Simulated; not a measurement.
# V_Ca-P_O in CaO (Fm-3m), charge −1

Wanted: the geometry of V_Ca-P_O at charge −1 in CaO (Fm-3m), and the states that it brings. We take a cell of 32 host atoms with 1 site emptied and P put on another atom's site.

Program: an electronic-structure code. Level of theory: plane-wave PAW DFT, PBEsol; relaxation and single points of a defect supercell at fixed charge in a uniform background. Results are calculated unless marked as measured.

**1. Set-up**

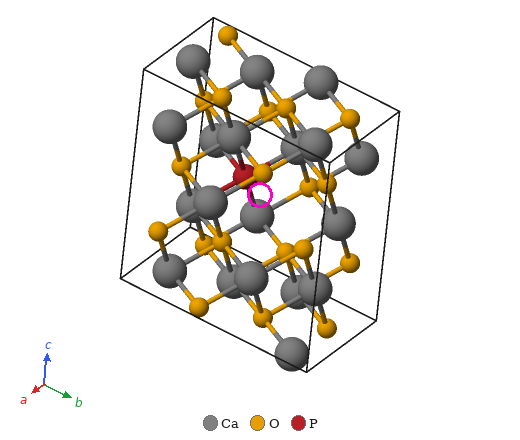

The cell as given, slightly off an axis (calcium grey, oxygen orange, phosphorus red). A ring marks the centre wherever it is empty. Some periodic images of atoms are drawn too.

The cell holds 31 atoms: 15 Ca, 15 O and 1 P. Cell: a = 8.257 Å, b = 8.257 Å, c = 8.257 Å, α = 109.5°, β = 109.5°, γ = 109.5°. It derives from CaO (space group Fm-3m). Nearest the centre at fractional (0.125, 0.375, 0.250): P17 at 1.19 Å, O26 at 2.66 Å, O18 at 2.66 Å, Ca13 at 2.66 Å, Ca1 at 2.66 Å, Ca3 at 2.66 Å, Ca6 at 2.66 Å, O23 at 2.66 Å. The cell carries charge −1.

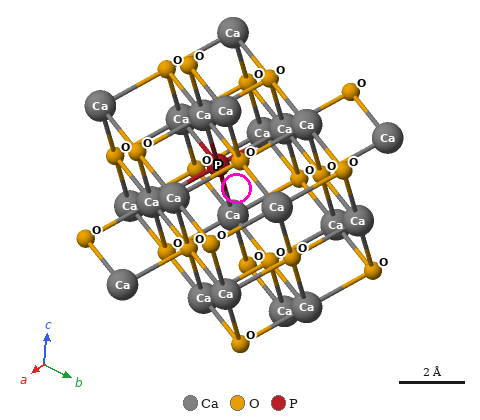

The atoms within 5 Å of the centre. A ring marks the centre wherever it is empty.

Known beforehand: the electronic dielectric constant, 3.86, and the static one, 15.74, computed on the host (DFPT, PBEsol).

The cell's shortest repeat is 8.3 Å.

The run is spin-polarised, with the moment locked to 2 μB.

**2. Relaxation, PBEsol**

Random displacements of about 0.05 Å break the site symmetry at the start, so that the relaxation can reach a distorted minimum if there is one. Forces are taken at one point at (¼, ¼, ¼). The cell holds 1 electron more than the neutral one, with a uniform background that keeps it neutral on the whole. The moment is locked at 2 μB to get this spin state; other moments, where tried, are runs of their own.

Input file qm1_M2.relax/input.yaml:

```yaml
crystal:
  lattice:
    - [-4.76713815, 4.76713815, 4.76713815]
    - [4.76713815, -4.76713815, 4.76713815]
    - [4.76713815, 4.76713815, -4.76713815]
  atoms:
    - { symbol: Ca, position: [0.0, 0.0, 0.0] }
    - { symbol: Ca, position: [0.0, 0.25, 0.75] }
    - { symbol: Ca, position: [0.0, 0.5, 0.5] }
    - { symbol: Ca, position: [0.0, 0.75, 0.25] }
    - { symbol: Ca, position: [0.25, 0.0, 0.75] }
    - { symbol: Ca, position: [0.25, 0.25, 0.5] }
    - { symbol: Ca, position: [0.25, 0.5, 0.25] }
    - { symbol: Ca, position: [0.25, 0.75, 0.0] }
    - { symbol: Ca, position: [0.5, 0.0, 0.5] }
    - { symbol: Ca, position: [0.5, 0.25, 0.25] }
    - { symbol: Ca, position: [0.5, 0.5, 0.0] }
    - { symbol: Ca, position: [0.5, 0.75, 0.75] }
    - { symbol: Ca, position: [0.75, 0.0, 0.25] }
    - { symbol: Ca, position: [0.75, 0.25, 0.0] }
    - { symbol: Ca, position: [0.75, 0.5, 0.75] }
    - { symbol: Ca, position: [0.75, 0.75, 0.5] }
    - { symbol: O, position: [0.0, 0.0, 0.5] }
    - { symbol: O, position: [0.0, 0.25, 0.25] }
    - { symbol: O, position: [0.0, 0.5, 0.0] }
    - { symbol: O, position: [0.0, 0.75, 0.75] }
    - { symbol: O, position: [0.25, 0.0, 0.25] }
    - { symbol: O, position: [0.25, 0.25, 0.0] }
    - { symbol: O, position: [0.25, 0.5, 0.75] }
    - { symbol: O, position: [0.25, 0.75, 0.5] }
    - { symbol: O, position: [0.5, 0.0, 0.0] }
    - { symbol: O, position: [0.5, 0.25, 0.75] }
    - { symbol: O, position: [0.5, 0.5, 0.5] }
    - { symbol: O, position: [0.5, 0.75, 0.25] }
    - { symbol: O, position: [0.75, 0.0, 0.75] }
    - { symbol: O, position: [0.75, 0.25, 0.5] }
    - { symbol: O, position: [0.75, 0.5, 0.25] }
    - { symbol: O, position: [0.75, 0.75, 0.0] }
  supercell: [1, 1, 1]
  defects: [{ vacancy: 6 }, { substitution: { at: 17, symbol: P } }]
total_charge: -1
basis:
  ecutwfc: 420
  xc_grid: 2
hamiltonian:
  xc: pbesol
kpoints:
  mp_grid: { grid: [1, 1, 1], shift: [0.25, 0.25, 0.25] }
magnetization:
  spin_polarized: true
  initial_magnetization: 2
  spin_locking: { lock_magnetization: hard }
scf:
  occupations: { method: fixed }
  max_iter: 60
output:
  forces: true
  charged_corrections:
    epsilon: 3.86
    static_epsilon: 15.74
    defect_position: [0.125, 0.375, 0.25]
relax:
  f_tol: 0.02
  max_steps: 80
  random_displacement: { amplitude: 0.05, seed: 8868 }
checkpoint:
  write: "../qm1_M2.relax.run"
  compress: false
  write_wavefunctions: true
  write_every: 100000
```

Command:

```sh
$ dft run input.yaml --threads 2 --pin off --max-ram 3768MiB --backend cpu --events-out ev --progress --plain --runs-dir out
```

Numbers of over 12 decimals in the logs are rounded to 6 here.

The log of the run:

```text
[... repeated set-up lines and file paths are left out, and long positions are rounded to six places ...]
Engine: dft, aarch64-unknown-linux-gnu
Pseudopotentials: kind: paw
Pseudopotential: Ca, paw, valence charge 10, recommended cutoff 420 eV (normal), Ca.paw
Pseudopotential: O, paw, valence charge 6, recommended cutoff 420 eV (normal), O.paw
Pseudopotential: P, paw, valence charge 5, recommended cutoff 420 eV (normal), P.paw
Functional definition: PBEsol
  exchange = pbesol_x
  correlation = pbesol_c
Crystal: 31 atoms, lattice volume = 433.344 Å³
Basis set: ecut = 420 eV, 8391 PW (Γ), exchange–correlation on 120×120×120 points (8 copies of the dense FFT grid, shifted against one another)
Bands: 155, of which v1, the nominal top of the filled ones, is band 123 counted from 1 (122 counted from 0)
Symmetry: 1 space group operations
k-points: 1
Non-local potential: Ca, projectors of the file, l = 0: 3, l = 1: 2, l = 2: 2
Non-local potential: O, projectors of the file, l = 0: 2, l = 1: 2, l = 2: 1
Non-local potential: P, projectors of the file, l = 0: 2, l = 1: 2, l = 2: 2
PAW form: soft (Blöchl's): semilocal exchange-correlation on the pseudo side does not see the compensation charge
PAW frozen core: Ca, regenerated for the run's functional, and the local potential with it (the file was generated under x = pbe(κ = 0.804, μ = 0.219515), c = pbe(β = 0.066725))
PAW frozen core: O, regenerated for the run's functional, and the local potential with it (the file was generated under x = pbe(κ = 0.804, μ = 0.219515), c = pbe(β = 0.066725))
PAW frozen core: P, regenerated for the run's functional, and the local potential with it (the file was generated under x = pbe(κ = 0.804, μ = 0.219515), c = pbe(β = 0.066725))
PAW one-centre angular grid: Ca, 110 points (default); XC on 64 Gauss nodes
PAW one-centre angular grid: O, 110 points (default); XC on 64 Gauss nodes
PAW one-centre angular grid: P, 110 points (default); XC on 64 Gauss nodes
Initial density: superposition of atomic densities (chi_scale 0.1, normalization cell, long waves kept (reshape's long-wave potential 0.22 eV rms))
Starting moments: Σ|m| = 2 μB on 31 of 31 sites
Initial wavefunctions: pseudopotential atomic-orbital guess
Functional: x = pbesol(κ = 0.804, μ = 0.123457), c = pbesol(β = 0.046)
SCF iter   1: F=—  HF=-36115.187455 eV  |F-HF|=—  |Δ(HF+E_count)|=         —  Δρ=7.65e-2 (↑6.59e-2 ↓7.65e-2)  dr2=1.10e2  dr2_m=5.42e-1  M=2.000 μB ∫|m|=2.050 μB  β_m=0.30  ethr=3.10e-3  ⟨swp⟩=8.0  Hψ=1130  notcnv=0  defer=56
preconditioner: auto → Resta (q_TF=auto, 2.483 Å⁻¹)  ε∞=3.5  [insulator: Δε(μ)=0.784 eV  Ē_g=16.594 eV  n_scr=134 (ndim 8)  ℏωp=26.2 eV  f_vac=0.001  ε∞_Penn≈3.5]
spin=Collinear: Resta preconditioning applied to the charge; magnetization (m = ρ↑ − ρ↓) channel mixes plain (no charge-response kernel on spin).
SCF iter   2: F=—  HF=-36095.657051 eV  |F-HF|=—  |Δ(HF+E_count)|=    1.95e1  Δρ=2.31e-2 (↑1.89e-2 ↓2.31e-2)  dr2=9.72e0  dr2_m=3.19e-1  M=2.000 μB ∫|m|=2.090 μB  β_m=0.33  ethr=3.10e-3  ⟨swp⟩=4.5  Hψ=631  notcnv=0  defer=57
SCF iter   3: F=—  HF=-36094.368030 eV  |F-HF|=—  |Δ(HF+E_count)|=    1.29e0  Δρ=1.90e-2 (↑1.21e-2 ↓1.90e-2)  dr2=4.26e0  dr2_m=2.35e-1  M=2.000 μB ∫|m|=2.135 μB  β_m=0.43  ethr=3.10e-3  ⟨swp⟩=2.5  Hψ=450  notcnv=0  defer=58
SCF iter   4: F=—  HF=-36094.324477 eV  |F-HF|=—  |Δ(HF+E_count)|=   4.36e-2  Δρ=1.84e-2 (↑8.26e-3 ↓1.84e-2)  dr2=4.28e0  dr2_m=2.03e-1  M=2.000 μB ∫|m|=2.123 μB  β_m=0.44  ethr=1.73e-3  ⟨swp⟩=2.5  Hψ=381  notcnv=0  defer=60
SCF iter   5: F=—  HF=-36094.090573 eV  |F-HF|=—  |Δ(HF+E_count)|=   2.34e-1  Δρ=1.05e-2 (↑4.25e-3 ↓1.05e-2)  dr2=1.08e0  dr2_m=9.40e-2  M=2.000 μB ∫|m|=2.156 μB  β_m=0.43  ethr=1.73e-3  ⟨swp⟩=2.5  Hψ=329  notcnv=0  defer=57
SCF iter   6: F=—  HF=-36094.067545 eV  |F-HF|=—  |Δ(HF+E_count)|=   2.30e-2  Δρ=6.98e-3 (↑2.27e-3 ↓6.98e-3)  dr2=4.31e-1  dr2_m=4.27e-2  M=2.000 μB ∫|m|=2.144 μB  β_m=0.50  ethr=4.39e-4  ⟨swp⟩=3.0  Hψ=366  notcnv=0  defer=59
SCF iter   7: F=—  HF=-36094.057701 eV  |F-HF|=—  |Δ(HF+E_count)|=   9.84e-3  Δρ=3.71e-3 (↑7.44e-4 ↓3.71e-3)  dr2=1.18e-1  dr2_m=1.46e-2  M=2.000 μB ∫|m|=2.129 μB  β_m=0.58  ethr=1.75e-4  ⟨swp⟩=2.5  Hψ=363  notcnv=0  defer=60
SCF iter   8: F=—  HF=-36094.062127 eV  |F-HF|=—  |Δ(HF+E_count)|=   4.43e-3  Δρ=1.13e-2 (↑4.63e-4 ↓1.13e-2)  dr2=1.12e0  dr2_m=1.25e-1  M=2.000 μB ∫|m|=2.109 μB  β_m=0.47  ethr=4.81e-5  ⟨swp⟩=3.5  Hψ=337  notcnv=0  defer=60  recentre
SCF iter   9: F=—  HF=-36094.064017 eV  |F-HF|=—  |Δ(HF+E_count)|=   1.89e-3  Δρ=3.81e-3 (↑3.61e-4 ↓3.81e-3)  dr2=1.30e-1  dr2_m=1.36e-2  M=2.000 μB ∫|m|=2.125 μB  β_m=0.38  ethr=4.81e-5  ⟨swp⟩=2.5  Hψ=363  notcnv=0  defer=60
SCF iter  10: F=—  HF=-36094.060212 eV  |F-HF|=—  |Δ(HF+E_count)|=   3.81e-3  Δρ=2.91e-3 (↑1.64e-4 ↓2.91e-3)  dr2=7.36e-2  dr2_m=8.38e-3  M=2.000 μB ∫|m|=2.121 μB  β_m=0.41  ethr=4.81e-5  ⟨swp⟩=2.0  Hψ=266  notcnv=0  defer=57
SCF iter  11: F=—  HF=-36094.057961 eV  |F-HF|=—  |Δ(HF+E_count)|=   2.25e-3  Δρ=1.74e-3 (↑1.05e-4 ↓1.74e-3)  dr2=2.57e-2  dr2_m=3.08e-3  M=2.000 μB ∫|m|=2.114 μB  β_m=0.54  ethr=2.99e-5  ⟨swp⟩=1.5  Hψ=297  notcnv=0  defer=59
SCF iter  12: F=—  HF=-36094.057305 eV  |F-HF|=—  |Δ(HF+E_count)|=   6.56e-4  Δρ=1.05e-3 (↑1.11e-4 ↓1.05e-3)  dr2=9.18e-3  dr2_m=1.15e-3  M=2.000 μB ∫|m|=2.111 μB  β_m=0.59  ethr=1.04e-5  ⟨swp⟩=2.5  Hψ=293  notcnv=0  defer=60
SCF iter  13: F=—  HF=-36094.057991 eV  |F-HF|=—  |Δ(HF+E_count)|=   6.86e-4  Δρ=2.28e-4 (↑6.75e-5 ↓2.28e-4)  dr2=4.18e-4  dr2_m=4.54e-5  M=2.000 μB ∫|m|=2.108 μB  β_m=0.52  ethr=3.73e-6  ⟨swp⟩=1.5  Hψ=289  notcnv=0  defer=60
SCF iter  14: F=—  HF=-36094.058006 eV  |F-HF|=—  |Δ(HF+E_count)|=   1.49e-5  Δρ=5.34e-4 (↑2.29e-5 ↓5.34e-4)  dr2=2.40e-3  dr2_m=2.80e-4  M=2.000 μB ∫|m|=2.110 μB  β_m=0.52  ethr=1.70e-7  ⟨swp⟩=2.5  Hψ=339  notcnv=0  defer=60
SCF iter  15: F=—  HF=-36094.057981 eV  |F-HF|=—  |Δ(HF+E_count)|=   2.48e-5  Δρ=1.85e-4 (↑1.83e-5 ↓1.85e-4)  dr2=2.61e-4  dr2_m=3.22e-5  M=2.000 μB ∫|m|=2.108 μB  β_m=0.41  ethr=1.70e-7  ⟨swp⟩=1.5  Hψ=313  notcnv=0  defer=60
SCF iter  16: F=—  HF=-36094.057978 eV  |F-HF|=—  |Δ(HF+E_count)|=   3.21e-6  Δρ=8.99e-5 (↑5.10e-6 ↓8.99e-5)  dr2=6.53e-5  dr2_m=7.92e-6  M=2.000 μB ∫|m|=2.108 μB  β_m=0.47  ethr=1.06e-7  ⟨swp⟩=1.0  Hψ=263  notcnv=0  defer=60
SCF iter  17: F=—  HF=-36094.057977 eV  |F-HF|=—  |Δ(HF+E_count)|=   4.60e-7  Δρ=3.60e-5 (↑4.34e-6 ↓3.60e-5)  dr2=1.20e-5  dr2_m=1.27e-6  M=2.000 μB ∫|m|=2.109 μB  β_m=0.39  ethr=2.66e-8  ⟨swp⟩=2.0  Hψ=286  notcnv=0  defer=60
[...]
SCF iter   7: F=-36097.367059 eV  HF=-36097.367059 eV  |F-HF|=5.27e-8  |Δ(HF+E_count)|=   3.65e-8  Δρ=2.93e-6 (↑1.57e-6 ↓2.93e-6)  dr2=7.42e-8  dr2_m=5.39e-9  M=2.000 μB ∫|m|=2.103 μB  β_m=0.65  ethr=2.45e-11  ⟨swp⟩=2.0  Hψ=824  notcnv=0
iter 8 did not close the SCF: its close was put off for a magnetic moment that had not settled (scf_convergence_deferred on its scf_iter line)
SCF iter   8: F=-36097.367059 eV  HF=-36097.367059 eV  |F-HF|=1.29e-9  |Δ(HF+E_count)|=   5.31e-9  Δρ=1.07e-6 (↑5.80e-7 ↓1.07e-6)  dr2=6.72e-9  dr2_m=1.21e-9  M=2.000 μB ∫|m|=2.103 μB  β_m=0.82  ethr=2.45e-11  ⟨swp⟩=2.0  Hψ=740  notcnv=0
SCF iter   9: F=-36097.367059 eV  HF=-36097.367059 eV  |F-HF|=3.57e-9  |Δ(HF+E_count)|=   2.94e-9  Δρ=8.24e-7 (↑3.93e-7 ↓8.24e-7)  dr2=5.38e-9  dr2_m=4.74e-10  M=2.000 μB ∫|m|=2.103 μB  ethr=2.73e-12  ⟨swp⟩=1.5  Hψ=846  notcnv=0
SCF 9 converged in 9 iterations: F = -36097.367059 eV  dr2 = 5.38e-9
relax step   9: F+E_penalty+E_count = -36097.36705872 eV  Δ(F+E_penalty+E_count) = -2.279e-4 eV  max|allowed force component| = 1.081e-2 eV/Å  Δτ_max = 0.0040 Å  (9 SCF iters, accepted)
NSCF: frozen V_eff on 1 k-points
the band table was solved once a step of the walk had ended and its energy, with any forces and stress, was formed, with the checks that follow a solve (1556 applications of the Hamiltonian). They found nothing against the state; [...]
SCF converged after 9 iterations
Stability checked in part: among states of this total moment the steps that led to this state did not find it unstable. No probe was made; neither looks for a lower state of another moment (fixed_total_moment; see scf.lower_state_search)
Magnetization: 2.0000 μB (124.0000 up, 122.0000 down)
Absolute magnetization: 2.1064 μB (∫|ρ↑−ρ↓|, with the PAW one-centre terms)
Spin contamination: 0.0055 ħ² per cell (⟨S²⟩ above its minimum at these occupations)
Per-site moments (μB) at R_I (Å): [(0.013246, 0.915699), (-0.00131933, 0.961438), (0.013503, 0.915870), [... 28 left out ...]
Free energy (F): -36097.367059 eV
Harris-Foulkes:  -36097.367059 eV  (|F-HF|=3.57e-9)
Internal energy: -36097.367059 eV  (E = F + TS)
E sigma→0 (E₀):  -36097.367059 eV
Fermi energy:    8.690959 (↑ 8.333915, ↓ 8.690959) eV
--- Per-component energies (eV) ---
  E_band       = -1518.815314
  E_kinetic    = 6923.211135
  E_local      = -14243.921410  (includes V_loc(G=0)·N_el)
  E_nonlocal   = 1731.981663
  E_hartree    = 4828.009764
  E_xc         = -3230.885052
  E_vxc        = -4071.052995  (∫ρ·V_xc dr)
  E_paw        = -15391.202305  (= ΣΔE_a)
  E_vpaw       = -1515.089372  (= ΣTr[D̂ρ^β])
  E_aug_tail   = 0.036240  (compensation charges beyond the density's cutoff)
  E_ewald      = -16716.954424
  E_core_change = 2.357329  (= ΣΔE_core)
  E_smearing   = -0.000000  (= −TS)
  E_closure    = -0.000000  (closes the sum)
  E_deformation_potential = -18.990996  (in the stress; not in F)
  Σ components = -36097.367059   (vs F -36097.367059, Δ=0.00e0)
--- Forces (eV/Å), atoms counted from 1 ---
  atom   1  Ca     0.00378882    -0.00007559     0.00380969
  atom   2  Ca     0.00219180     0.00283755     0.00536543
  atom   3  Ca    -0.00003080    -0.00028228    -0.00472074
  atom   4  Ca     0.00006841    -0.00129062    -0.00758906
  atom   5  Ca     0.00733916    -0.00245367     0.00034400
  atom   6  Ca     0.00423066    -0.00193578     0.00047009
  atom   7  Ca    -0.00299007    -0.00149865    -0.00133746
  atom   8  Ca     0.00141499    -0.00082061     0.00257742
  atom   9  Ca     0.00178825    -0.00359689     0.01081061
  atom  10  Ca    -0.00236257     0.00646423    -0.00697220
  atom  11  Ca    -0.00238325    -0.00219515    -0.00568499
  atom  12  Ca    -0.00380340     0.00193903     0.00427985
  atom  13  Ca     0.00377263     0.00068445    -0.00214695
  atom  14  Ca     0.00385098     0.00124919    -0.00044224
  atom  15  Ca    -0.01045513     0.00098465    -0.00234051
  atom  16  O     -0.00006759    -0.00225494     0.00110409
  atom  17  P      0.00881409    -0.00004330    -0.00094747
  atom  18  O     -0.00136481     0.00485608    -0.00091803
  atom  19  O      0.00185617     0.00181987     0.00040149
  atom  20  O      0.00271654    -0.00241897    -0.00041405
  atom  21  O     -0.00780937     0.00007706     0.00257318
  atom  22  O     -0.00026068    -0.00136357     0.00024406
  atom  23  O     -0.00474853    -0.00058792    -0.00124908
  atom  24  O     -0.00183177     0.00274828    -0.00033132
  atom  25  O     -0.00240230    -0.00231198     0.00191483
  atom  26  O     -0.00192297     0.00320089    -0.00107536
  atom  27  O      0.00249799    -0.00277798     0.00208203
  atom  28  O      0.00004397    -0.00011663    -0.00103934
  atom  29  O     -0.00281606    -0.00007584    -0.00063930
  atom  30  O      0.00048589     0.00136781     0.00082420
  atom  31  O      0.00037286    -0.00212558     0.00103506
  max |Σ_I F_I| component: 1.61e-5 eV/Å
--- Charged-cell corrections in eV (Makov–Payne, q = -1.000 e, ε = 15.740) ---
  F (periodic)     = -36097.367059  (uncorrected; the corrections below are reported, never added to it)
  E_corr1          = +0.174598  (monopole, q²α_M/2εL)
  F Makov-Payne    = -36097.192461  (F + E_corr1; no measured alignment; for a localised charge, not one spread in a band: unchecked)
  no potential alignment in this run, which stands beside a crystal: run the host's input off dft write-host-input, and read the two finished runs by dft place-levels (neither reads a slab, a wire or a sheet, whose cell leaves a vacuum)
--- Band table (eV) ---
  k-point 0 ↑: bands = ["-29.8775", "-29.8615", "-29.8553", "-29.8418", [... 147 left out ...] "15.0221", "15.1539", "15.2322", "15.2481"]
  k-point 0 ↓: bands = ["-29.8757", "-29.8570", "-29.8508", "-29.8300", [... 147 left out ...] "15.0906", "15.2102", "15.2439", "15.3166"]
--- Relaxed structure (9 steps of the walk, 9 accepted, 0 SCFs on fresh bases) ---
  F+E_penalty+E_count = -36097.36705872 eV   max|allowed force component| = 1.081e-2 eV/Å
  atoms:
    - { symbol: Ca, position: [-0.001627, -0.020750, -0.016387] }
    - { symbol: Ca, position: [-0.001436, 0.249596, 0.757163] }
    - { symbol: Ca, position: [-0.006352, 0.514122, 0.512671] }
    - { symbol: Ca, position: [0.000338, 0.736610, 0.248245] }
    - { symbol: Ca, position: [0.245647, -0.003448, 0.748496] }
    - { symbol: Ca, position: [0.263256, 0.244169, 0.512954] }
    - { symbol: Ca, position: [0.250218, 0.741649, 0.006020] }
    - { symbol: Ca, position: [0.492387, -0.016270, 0.490523] }
    - { symbol: Ca, position: [0.485640, 0.250900, 0.248363] }
    - { symbol: Ca, position: [0.490910, 0.501278, 0.006148] }
    - { symbol: Ca, position: [0.489924, 0.740838, 0.739533] }
    - { symbol: Ca, position: [0.746966, -0.002086, 0.248374] }
    - { symbol: Ca, position: [0.729200, 0.249809, -0.016219] }
    - { symbol: Ca, position: [0.745481, 0.496360, 0.747983] }
    - { symbol: Ca, position: [0.733149, 0.743444, 0.490557] }
    - { symbol: O, position: [-0.002974, -0.001692, 0.496193] }
    - { symbol: P, position: [0.089916, 0.340031, 0.248085] }
    - { symbol: O, position: [-0.020590, 0.496152, -0.021701] }
    - { symbol: O, position: [-0.004974, 0.745856, 0.748031] }
    - { symbol: O, position: [0.248201, -0.012242, 0.248343] }
    - { symbol: O, position: [0.244632, 0.230526, -0.020848] }
    - { symbol: O, position: [0.245261, 0.496025, 0.749600] }
    - { symbol: O, position: [0.249181, 0.765557, 0.518056] }
    - { symbol: O, position: [0.499705, 0.000262, 0.000642] }
    - { symbol: O, position: [0.495073, 0.245954, 0.748481] }
    - { symbol: O, position: [0.514459, 0.500093, 0.517798] }
    - { symbol: O, position: [0.516221, 0.767008, 0.248324] }
    - { symbol: O, position: [0.743904, -0.005227, 0.747032] }
    - { symbol: O, position: [0.747396, 0.247850, 0.495953] }
    - { symbol: O, position: [0.737135, 0.498916, 0.248234] }
    - { symbol: O, position: [0.749179, 0.750509, 0.000567] }
```

Run time: 3.8 min. Hardware: 2 threads of Arm Neoverse N1, shared host; peak memory 1 GiB; 7.3 min of CPU time.

(Continued in part 2 of 2.)

[Logs are printed without paths, hosts, clocks, repeated set-up lines and the standing remarks that a program may print on its own settings, such as how far it seeks lower states.]

[Hosts, paths, dates, database ids (printed as entryN), source tags and the programs' standing remarks are cut or masked in the printed files.]

[A defect's name tells the site on which it was built; relaxed atoms can leave that site.]

[For some hosts the program warned that the k-mesh of the response run may be too coarse for force constants and the static dielectric constant; such warnings are not shown here.]
